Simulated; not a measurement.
**C₂H₈FNOSi: single points with varied inputs**

How do the results and run time of C₂H₈FNOSi respond when the settings are drawn wide?

Method: the settings change from run to run; program: unnamed code, Gaussian basis.

## (1) The molecule

The geometry comes from an earlier relaxation with PBE0-D4 in a triple-zeta def2 set; it is a stationary point, not always the lowest conformer.

SMILES `CN[SiH](F)OC`, 14 atoms, charge 0, spin multiplicity 1.

Atoms are counted from 1 here; the program's logs count them from 0.

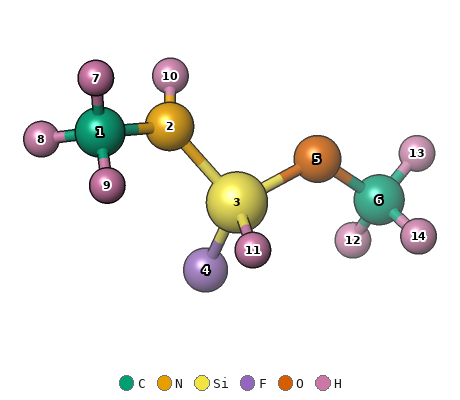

The geometry (carbon teal, nitrogen amber, silicon yellow, fluorine purple, oxygen orange, hydrogen pink); atoms are numbered from 1 in the order of the file.

## (2) PBE0/6-31G

This run has atoms shaken by 0.08 Å, D4 dispersion.

Input file in.yaml:

```yaml
crystal:
  periodic: [false, false, false]
  atoms:
    - {symbol: C, position_ang: [-0.262155, -2.517171, 0.630815]}
    - {symbol: N, position_ang: [-0.734735, -1.176811, 0.461646]}
    - {symbol: Si, position_ang: [0.315597, 0.057593, -0.036654]}
    - {symbol: F, position_ang: [0.816596, -0.066759, -1.602955]}
    - {symbol: O, position_ang: [-0.377528, 1.413990, -0.014326]}
    - {symbol: C, position_ang: [-0.021415, 2.639993, -0.536348]}
    - {symbol: H, position_ang: [-0.787790, -2.819334, 1.598940]}
    - {symbol: H, position_ang: [-0.393446, -3.289741, -0.260385]}
    - {symbol: H, position_ang: [0.853835, -2.613665, 0.894554]}
    - {symbol: H, position_ang: [-1.550976, -1.006177, 0.199335]}
    - {symbol: H, position_ang: [1.811123, 0.051768, 0.843442]}
    - {symbol: H, position_ang: [0.126553, 2.645763, -1.404378]}
    - {symbol: H, position_ang: [-0.921036, 3.314216, -0.333196]}
    - {symbol: H, position_ang: [0.838374, 3.197003, 0.076260]}
basis:
  gaussian: {orbitals: 6-31G}
hamiltonian: {xc: {name: PBE0}, dispersion: d4}
output: {forces: true}
```

On the command line:

```console
> dft run in.yaml --threads 2 --pin off --events-out ev --progress --plain --max-ram 32768MiB --backend cpu
```

Log, shortened:

```text
Functional definition: PBE0
  name "PBE0"
  cite "Adamo & Barone, J. Chem. Phys. 110, 6158 (1999) doi:10.1063/1.478522"
  cite "Perdew, Burke & Ernzerhof, Phys. Rev. Lett. 77, 3865 (1996) doi:10.1103/PhysRevLett.77.3865"
  parent pbe
[...]
933 factors; integrals over basis functions are off by at most 2.1e-4 eV
[...]
mean field -16318.55136563 eV, -599.6957015755 hartree, gradient 3.1e-5 eV, S^2 0.000000; 0 other end points of the search recorded, 0 dependent functions left out
[...]
reference -16318.55138987 eV, -599.6957024664 hartree; 29, 29 occupied and 45, 45 virtual orbitals, 933 factors
Total energy: -16318.79514257 eV, -599.7046602126 hartree
Atom 0 at    -0.262155    -2.517171     0.630815 Å, force     0.229638    -2.584701     1.417178 eV/Å
Atom 1 at    -0.734735    -1.176811     0.461646 Å, force     9.523470    -1.127076     1.353776 eV/Å
Atom 2 at     0.315597     0.057593    -0.036654 Å, force     6.314911    -5.225091     2.338732 eV/Å
Atom 3 at     0.816596    -0.066759    -1.602955 Å, force     0.618978    -0.395844    -1.671807 eV/Å
Atom 4 at    -0.377528     1.413990    -0.014326 Å, force    -3.211908     4.888963     0.688495 eV/Å
Atom 5 at    -0.021415     2.639993    -0.536348 Å, force    -2.872236     4.359955    15.017333 eV/Å
Atom 6 at    -0.787790    -2.819334     1.598940 Å, force     0.628680    -0.804994    -1.421173 eV/Å
Atom 7 at    -0.393446    -3.289741    -0.260385 Å, force    -0.208690     1.672286     1.712448 eV/Å
Atom 8 at     0.853835    -2.613665     0.894554 Å, force    -1.461059     0.754120    -0.475620 eV/Å
Atom 9 at    -1.550976    -1.006177     0.199335 Å, force    -9.882902     1.073574    -2.341793 eV/Å
Atom 10 at     1.811123     0.051768     0.843442 Å, force    -2.159944    -0.158716    -1.173709 eV/Å
Atom 11 at     0.126553     2.645763    -1.404378 Å, force     2.778187    -0.282108   -13.764293 eV/Å
Atom 12 at    -0.921036     3.314216    -0.333196 Å, force     1.115341    -0.626497    -0.376698 eV/Å
Atom 13 at     0.838374     3.197003     0.076260 Å, force    -1.412467    -1.543872    -1.302870 eV/Å
Dipole moment:    -0.184979     0.027272     0.111182 e Å
```

It took 1.9 s on 2 threads of AMD EPYC 7R13, shared host.

Largest force 15.899 eV/Å, dipole 1.04 D.

## (3) SPW92/cc-pVTZ

Set apart from the defaults: finite nuclei.

Input file in.yaml:

```yaml
crystal:
  periodic: [false, false, false]
  atoms:
    - {symbol: C, position_ang: [-0.194105, -2.536845, 0.608325]}
    - {symbol: N, position_ang: [-0.601151, -1.184491, 0.297798]}
    - {symbol: Si, position_ang: [0.434026, 0.079071, -0.114057]}
    - {symbol: F, position_ang: [0.931566, 0.073522, -1.639680]}
    - {symbol: O, position_ang: [-0.409463, 1.452558, 0.104028]}
    - {symbol: C, position_ang: [-0.073962, 2.710079, -0.439803]}
    - {symbol: H, position_ang: [-0.705484, -2.912631, 1.499564]}
    - {symbol: H, position_ang: [-0.378666, -3.236239, -0.214742]}
    - {symbol: H, position_ang: [0.877767, -2.558122, 0.819988]}
    - {symbol: H, position_ang: [-1.592506, -1.058497, 0.173327]}
    - {symbol: H, position_ang: [1.684039, -0.017323, 0.670902]}
    - {symbol: H, position_ang: [0.158536, 2.638332, -1.506354]}
    - {symbol: H, position_ang: [-0.929369, 3.374994, -0.310294]}
    - {symbol: H, position_ang: [0.785673, 3.146293, 0.079797]}
basis:
  gaussian: {orbitals: cc-pVTZ, nuclear_model: gaussian}
hamiltonian: {xc: {name: SPW92}}
output: {forces: true}
```

On the command line:

```console
> dft run in.yaml --threads 2 --pin off --events-out ev --progress --plain --max-ram 32768MiB --backend cuda --devices 0, --max-vram 18GiB
```

Log, shortened:

```text
Functional definition: SPW92
  name "SPW92"
  cite "Dirac, Proc. Camb. Phil. Soc. 26, 376 (1930) doi:10.1017/S0305004100016108"
  cite "Slater, Phys. Rev. 81, 385 (1951) doi:10.1103/PhysRev.81.385"
  cite "Perdew & Wang, Phys. Rev. B 45, 13244 (1992) doi:10.1103/PhysRevB.45.13244"
[...]
1571 factors; their error is unknown
[...]
mean field -16246.60397245 eV, -597.0516836438 hartree, gradient 9.3e-6 eV, S^2 0.000000; 0 other end points of the search recorded, 0 dependent functions left out
[...]
reference -16246.60401464 eV, -597.0516851941 hartree; 29, 29 occupied and 267, 267 virtual orbitals, 1571 factors
Total energy: -16246.60401464 eV, -597.0516851941 hartree
Atom 0 at    -0.194105    -2.536845     0.608325 Å, force    -0.170337     0.529899    -0.128683 eV/Å
Atom 1 at    -0.601151    -1.184491     0.297798 Å, force     0.439005    -0.280359     0.112738 eV/Å
[...]
Atom 4 at    -0.409463     1.452558     0.104028 Å, force    -0.136856     0.237181    -0.010578 eV/Å
Atom 5 at    -0.073962     2.710079    -0.439803 Å, force    -0.088880    -0.498442     0.193649 eV/Å
Atom 6 at    -0.705484    -2.912631     1.499564 Å, force    -0.122049    -0.113857     0.244972 eV/Å
Atom 7 at    -0.378666    -3.236239    -0.214742 Å, force    -0.030107    -0.201970    -0.211800 eV/Å
Atom 8 at     0.877767    -2.558122     0.819988 Å, force     0.308717     0.005135     0.058478 eV/Å
Atom 9 at    -1.592506    -1.058497     0.173327 Å, force    -0.484188     0.104330    -0.066972 eV/Å
Atom 10 at     1.684039    -0.017323     0.670902 Å, force     0.202932    -0.049265     0.123330 eV/Å
Atom 11 at     0.158536     2.638332    -1.506354 Å, force     0.083058    -0.030792    -0.325591 eV/Å
Atom 12 at    -0.929369     3.374994    -0.310294 Å, force    -0.233098     0.201927     0.028196 eV/Å
Atom 13 at     0.785673     3.146293     0.079797 Å, force     0.244558     0.138868     0.138325 eV/Å
Dipole moment:    -0.163480    -0.047610     0.127773 e Å
```

Run time: 7 s. Hardware: 1 × H100 (card shared with other runs) with 2 threads of AMD EPYC 7R13, shared host; peak host memory 0.82 GiB.

Largest force 0.571 eV/Å, dipole 1.02 D.

## (4) r2SCANh/aug-cc-pVTZ

Options: D3(BJ) with three-body dispersion, the search for lower states set to light.

in.yaml: that of step 3 with these lines changed.

```diff
@@ -18,4 +18,5 @@
 basis:
-  gaussian: {orbitals: cc-pVTZ, nuclear_model: gaussian}
-hamiltonian: {xc: {name: SPW92}}
+  gaussian: {orbitals: aug-cc-pVTZ}
+hamiltonian: {xc: {name: r2SCANh}, dispersion: d3bjatm}
+scf: {lower_state_search: light}
 output: {forces: true}
```

The command is unchanged.

Log, shortened:

```text
Functional definition: r2SCANh
  name "r2SCANh"
  cite "Bursch, Neugebauer, Ehlert & Grimme, J. Chem. Phys. 156, 134105 (2022) doi:10.1063/5.0086040"
  cite "Furness, Kaplan, Ning, Perdew & Sun, J. Phys. Chem. Lett. 11, 8208 (2020) doi:10.1021/acs.jpclett.0c02405"
  cite "Furness, Kaplan, Ning, Perdew & Sun, J. Phys. Chem. Lett. 11, 9248 (2020) doi:10.1021/acs.jpclett.0c03077"
  parent r2scan
[...]
1870 factors; their error is unknown
[...]
mean field -16337.80620553 eV, -600.4033038904 hartree, gradient 5.8e-5 eV, S^2 0.000000; 0 other end points of the search recorded, 0 dependent functions left out
[...]
reference -16337.80622701 eV, -600.4033046798 hartree; 29, 29 occupied and 435, 435 virtual orbitals, 1870 factors
Total energy: -16337.88738481 eV, -600.4062871740 hartree
Atom 0 at    -0.194105    -2.536845     0.608325 Å, force     0.058177    -0.215562     0.051857 eV/Å
[...]
Atom 4 at    -0.409463     1.452558     0.104028 Å, force    -0.134254    -0.018344     0.071510 eV/Å
Atom 5 at    -0.073962     2.710079    -0.439803 Å, force     0.062109     0.232933    -0.100142 eV/Å
Atom 6 at    -0.705484    -2.912631     1.499564 Å, force     0.041863     0.029894    -0.073884 eV/Å
Atom 7 at    -0.378666    -3.236239    -0.214742 Å, force     0.015147     0.054244     0.064742 eV/Å
Atom 8 at     0.877767    -2.558122     0.819988 Å, force    -0.088918     0.008067    -0.020169 eV/Å
Atom 9 at    -1.592506    -1.058497     0.173327 Å, force     0.067942    -0.015677     0.014308 eV/Å
Atom 10 at     1.684039    -0.017323     0.670902 Å, force    -0.019458     0.000984    -0.017793 eV/Å
Atom 11 at     0.158536     2.638332    -1.506354 Å, force    -0.019140    -0.005893     0.081029 eV/Å
Atom 12 at    -0.929369     3.374994    -0.310294 Å, force     0.075481    -0.064180    -0.010611 eV/Å
Atom 13 at     0.785673     3.146293     0.079797 Å, force    -0.063892    -0.041966    -0.035734 eV/Å
Dipole moment:    -0.147660    -0.042053     0.137026 e Å
```

Run time: 11 s. Hardware: 1 × H100 (card shared with other runs) with 2 threads of AMD EPYC 7R13, shared host; peak host memory 1.1 GiB.

Largest force 0.261 eV/Å, dipole 0.99 D.

## (5) BLYP/6-31++G**

Set apart from the defaults: density fitting with def2-universal-jkfit.

in.yaml: that of step 4 with these lines changed.

```diff
@@ -18,5 +18,4 @@
 basis:
-  gaussian: {orbitals: aug-cc-pVTZ}
-hamiltonian: {xc: {name: r2SCANh}, dispersion: d3bjatm}
-scf: {lower_state_search: light}
+  gaussian: {orbitals: "6-31++G**", fitting: {mean_field: def2-universal-jkfit}}
+hamiltonian: {xc: {name: BLYP}}
 output: {forces: true}
```

On the command line:

```console
> dft run in.yaml --threads 2 --pin off --events-out ev --progress --plain --max-ram 32768MiB --backend cpu
```

Log, shortened:

```text
Functional definition: BLYP
  name "BLYP"
  cite "Becke, Phys. Rev. A 38, 3098 (1988) doi:10.1103/PhysRevA.38.3098"
  cite "Lee, Yang & Parr, Phys. Rev. B 37, 785 (1988) doi:10.1103/PhysRevB.37.785"
[...]
653 factors; integrals over basis functions are off by at most 3.1e-1 eV
[...]
mean field -16336.67930593 eV, -600.3618910938 hartree, gradient 3.4e-5 eV, S^2 0.000000; 0 other end points of the search recorded, 0 dependent functions left out
[...]
reference -16336.67983550 eV, -600.3619105553 hartree; 29, 29 occupied and 137, 137 virtual orbitals, 653 factors
Total energy: -16336.67983550 eV, -600.3619105553 hartree
Atom 0 at    -0.194105    -2.536845     0.608325 Å, force     0.113831    -0.464934     0.118243 eV/Å
Atom 1 at    -0.601151    -1.184491     0.297798 Å, force    -0.201335     0.005511     0.117145 eV/Å
[...]
Atom 4 at    -0.409463     1.452558     0.104028 Å, force    -0.845080     0.181861     0.542679 eV/Å
Atom 5 at    -0.073962     2.710079    -0.439803 Å, force     0.108068     0.600784    -0.249375 eV/Å
Atom 6 at    -0.705484    -2.912631     1.499564 Å, force    -0.153251    -0.144321     0.280392 eV/Å
Atom 7 at    -0.378666    -3.236239    -0.214742 Å, force    -0.049833    -0.249088    -0.250764 eV/Å
Atom 8 at     0.877767    -2.558122     0.819988 Å, force     0.303375    -0.043914     0.068086 eV/Å
Atom 9 at    -1.592506    -1.058497     0.173327 Å, force    -0.576265     0.084979    -0.061745 eV/Å
Atom 10 at     1.684039    -0.017323     0.670902 Å, force     0.138060    -0.020120     0.081836 eV/Å
Atom 11 at     0.158536     2.638332    -1.506354 Å, force     0.067599     0.022989    -0.332775 eV/Å
Atom 12 at    -0.929369     3.374994    -0.310294 Å, force    -0.251989     0.224890     0.033311 eV/Å
Atom 13 at     0.785673     3.146293     0.079797 Å, force     0.269628     0.166716     0.158368 eV/Å
Dipole moment:    -0.137160    -0.039795     0.135149 e Å
```

Wall time 3 s (2 threads of AMD EPYC 7R13, shared host).

Largest force 1.636 eV/Å, dipole 0.94 D.

(Continued in part 2 of 2.)
